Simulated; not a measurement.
# Run report: BN, single-point calculation

System: BN (P6₃/mmc, 4 atoms in the cell).
Method: DFT, LDA, all-electron LAPW, scalar-relativistic; levels and slopes about the band extrema at the converged density, no spin polarisation.

The structure derives from an entry of the Crystallography Open Database.

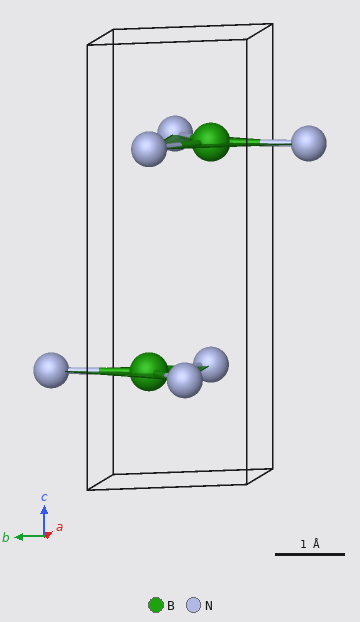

The structure (polyhedral view of the cell of the calculation, seen at an oblique angle; polyhedra are completed across the faces of the cell).

**The input**
```yaml
crystal:
  lattice:
    - [2.48894072673, 0.0, 0.0]
    - [-1.24447036337, 2.15548589786, 0.0]
    - [0.0, 0.0, 6.49431968868]
  atoms:
    - { symbol: B, position: [0.333333333333, 0.666666666667, 0.25] }
    - { symbol: B, position: [0.666666666667, 0.333333333333, 0.75] }
    - { symbol: "N", position: [0.333333333333, 0.666666666667, 0.75] }
    - { symbol: "N", position: [0.666666666667, 0.333333333333, 0.25] }
kpoints:
  mp_grid: { grid: [10, 10, 4] }
scf:
  occupations: { method: fixed }
hamiltonian:
  xc: lda
  pseudopotentials: { kind: all_electron, lapw: { basis_error: 0.001 } }
output:
  eigenstates:
    kpoints:
      - [0.0, -0.5, 0.0]
      - [0.001980636, -0.500990318, 0.0]
      - [0.003961272, -0.501980636, 0.0]
      - [0.007922544, -0.503961272, 0.0]
      - [0.0, -0.498284719, 0.0]
      - [0.0, -0.496569438, 0.0]
      - [0.0, -0.493138875, 0.0]
      - [0.0, -0.5, 0.005168015]
      - [0.0, -0.5, 0.010336031]
      - [0.0, -0.5, 0.020672062]
      - [0.001400521, -0.499487374, 0.0]
      - [0.002801042, -0.498974747, 0.0]
      - [0.005602085, -0.497949495, 0.0]
      - [0.001400521, -0.500700261, 0.003654339]
      - [0.002801042, -0.501400521, 0.007308677]
      - [0.005602085, -0.502801042, 0.014617355]
      - [0.0, -0.498787113, 0.003654339]
      - [0.0, -0.497574226, 0.007308677]
      - [0.0, -0.495148452, 0.014617355]
      - [0.001143521, -0.499581442, 0.002983755]
      - [0.002287042, -0.499162885, 0.00596751]
      - [0.004574083, -0.498325769, 0.01193502]
      - [0.3125, 0.3125, 0.0]
      - [0.314480636, 0.311509682, 0.0]
      - [0.316461272, 0.310519364, 0.0]
      - [0.320422544, 0.308538728, 0.0]
      - [0.310519364, 0.313490318, 0.0]
      - [0.308538728, 0.314480636, 0.0]
      - [0.304577456, 0.316461272, 0.0]
      - [0.3125, 0.314215281, 0.0]
      - [0.3125, 0.315930562, 0.0]
      - [0.3125, 0.319361125, 0.0]
      - [0.3125, 0.310784719, 0.0]
      - [0.3125, 0.309069438, 0.0]
      - [0.3125, 0.305638875, 0.0]
      - [0.3125, 0.3125, 0.005168015]
      - [0.3125, 0.3125, 0.010336031]
      - [0.3125, 0.3125, 0.020672062]
      - [0.3125, 0.3125, -0.005168015]
      - [0.3125, 0.3125, -0.010336031]
      - [0.3125, 0.3125, -0.020672062]
      - [0.313900521, 0.313012626, 0.0]
      - [0.315301042, 0.313525253, 0.0]
      - [0.318102085, 0.314550505, 0.0]
      - [0.311099479, 0.311987374, 0.0]
      - [0.309698958, 0.311474747, 0.0]
      - [0.306897915, 0.310449495, 0.0]
      - [0.313900521, 0.310586852, 0.0]
      - [0.315301042, 0.308673705, 0.0]
      - [0.318102085, 0.30484741, 0.0]
      - [0.311099479, 0.314413148, 0.0]
      - [0.309698958, 0.316326295, 0.0]
      - [0.306897915, 0.32015259, 0.0]
      - [0.313900521, 0.311799739, 0.003654339]
      - [0.315301042, 0.311099479, 0.007308677]
      - [0.318102085, 0.309698958, 0.014617355]
      - [0.311099479, 0.313200261, -0.003654339]
      - [0.309698958, 0.313900521, -0.007308677]
      - [0.306897915, 0.315301042, -0.014617355]
      - [0.3125, 0.313712887, 0.003654339]
      - [0.3125, 0.314925774, 0.007308677]
      - [0.3125, 0.317351548, 0.014617355]
      - [0.3125, 0.311287113, -0.003654339]
      - [0.3125, 0.310074226, -0.007308677]
      - [0.3125, 0.307648452, -0.014617355]
    de_dk: true
    e_range: [-3, 7.045238312957]
checkpoint:
  read: ck
  post_process_only: true
```

Launched with:
```bash
dft run input.yaml --threads 1 --pin off --max-ram 3072MiB --backend cpu --events-out ev --progress --plain --runs-dir out
```

**Log**
```
LAPW: plane waves up to 11.824 Å⁻¹, error target 1.0e-3 eV per atom; small_component_spin mean_spin; B in spheres of 0.680 Å, 5 of its electrons in bands, Dirac shells []; N in spheres of 0.757 Å, 7 of its electrons in bands, Dirac shells [] (how accurate: hamiltonian.pseudopotentials.lapw.basis_error, Limitations)
Engine: dft, x86_64-unknown-linux-gnu
Pseudopotentials: kind: all_electron
Pseudopotential: B, LAPW, valence charge 5, lapw/all_electron/scalar/gaussian/B, Koelling and Harmon's equation, gaussian nucleus
Pseudopotential: N, LAPW, valence charge 7, lapw/all_electron/scalar/gaussian/N, Koelling and Harmon's equation, gaussian nucleus
Functional definition: SPW92
  exchange = slater_x
  correlation = pw_c
Crystal: 4 atoms, lattice volume = 34.841 Å³
Basis set: ecut = 532.632893235055 eV, 997 PW (Γ), exchange–correlation at level 2
Bands: 16, of which v1, the nominal top of the filled ones, is band 12 counted from 1 (11 counted from 0)
Symmetry: 24 space group operations
Space group: P63/mmc (ITA 194), of the structure as read, at distance tolerance 3.3e-5 Å
k-points: 42 of 400
Non-local potential: B, projectors of the file, none
Non-local potential: N, projectors of the file, none
Initial density: read from a saved state, or passed on in memory by an earlier SCF of this step, an earlier step, the calling program or the single point that the run made first
Stability of the state it starts from, as read at its close in the unpolarized treatment: not read negative (Ritz values of 1 − χ₀K, real part plus size of imaginary part, from 0.99 to 1.3, by its mixing steps under the symmetry group of the SCF that read it)
Initial wavefunctions: plane waves of lowest kinetic energy (no species holds an atomic orbital)
Functional: x = slater, c = lda
NSCF: frozen V_eff on 42 k-points
the basis was enlarged: its passes take 26.6 KiB over the memory plan, 1 of 1 planned eigensolver slots
SCF 1: post-processed at a frozen density
NSCF: frozen V_eff on 65 k-points
post-processed at a frozen density (a non-self-consistent diagonalisation pass)
Frozen density: held to its close (this run's Kohn–Sham map moves it by 0.995 times the closing residual that it is held to, a close tighter than 2.5e-8 e/Å³ being held as that figure; up to 4 times is held)
Free energy (F): -4305.661769 eV
Harris-Foulkes:  -4305.661769 eV  (|F-HF|=5.46e-12)
Internal energy: -4305.661769 eV  (E = F + TS)
E sigma→0 (E₀):  -4305.661769 eV
Fermi energy:    5.056151 eV
--- Per-component energies (eV) ---
  E_band       = -2154.967797
  E_kinetic    = 4281.783112
  E_xc         = -565.238455
  E_electrostatic = -8022.206426  (all electrons and nuclei)
  E_smearing   = -0.000000  (= −TS)
  E_closure    = 0.000000  (closes the sum)
  E_atoms      = -4267.027354  (free atoms, spherical and without spin; not in F)
  Σ components = -4305.661769   (vs F -4305.661769, Δ=0.00e0)
--- Band table (eV; the first three rows and the last of 42) ---
  k-point 0: bands = ["-365.9211", "-365.9211", "-164.3933", "-164.3933", "-12.7241", "-12.3555", "-1.5181", "0.9219", "3.6787", "3.6787", "3.7241", "3.7241", "10.1038", "15.3697", "16.5818", "16.5818"]
  k-point 1: bands = ["-365.9211", "-365.9211", "-164.3933", "-164.3933", "-12.6736", "-12.4133", "-1.2240", "0.4720", "3.6853", "3.6853", "3.7175", "3.7175", "10.8727", "14.5174", "16.6031", "16.6031"]
  k-point 2: bands = ["-365.9211", "-365.9211", "-164.3933", "-164.3933", "-12.5472", "-12.5472", "-0.4477", "-0.4477", "3.7014", "3.7014", "3.7014", "3.7014", "12.6623", "12.6623", "16.6551", "16.6551"]
  k-point 41: bands = ["-365.9211", "-365.9211", "-164.3931", "-164.3931", "-8.8801", "-8.8801", "-3.0826", "-3.0826", "-1.7858", "-1.7858", "4.7960", "4.7960", "9.6916", "9.6916", "16.8169", "16.8169"]
```

**Results in brief**

| quantity | value |
| --- | --- |
| outcome | converged |
| space group (tolerance 0.01 Å) | P6₃/mmc (194) |
| electrons in bands (core shells apart) | 24 |
| free energy | −4305.6618 eV |
| Fermi energy | 5.056 eV |
| gap on the k-point mesh | 4.02 eV |
| hardware | 1 thread of Intel Xeon (Granite Rapids), 64 GiB of memory available, shared host |
| wall time | 11 s |
| peak memory | 0.4 GiB |
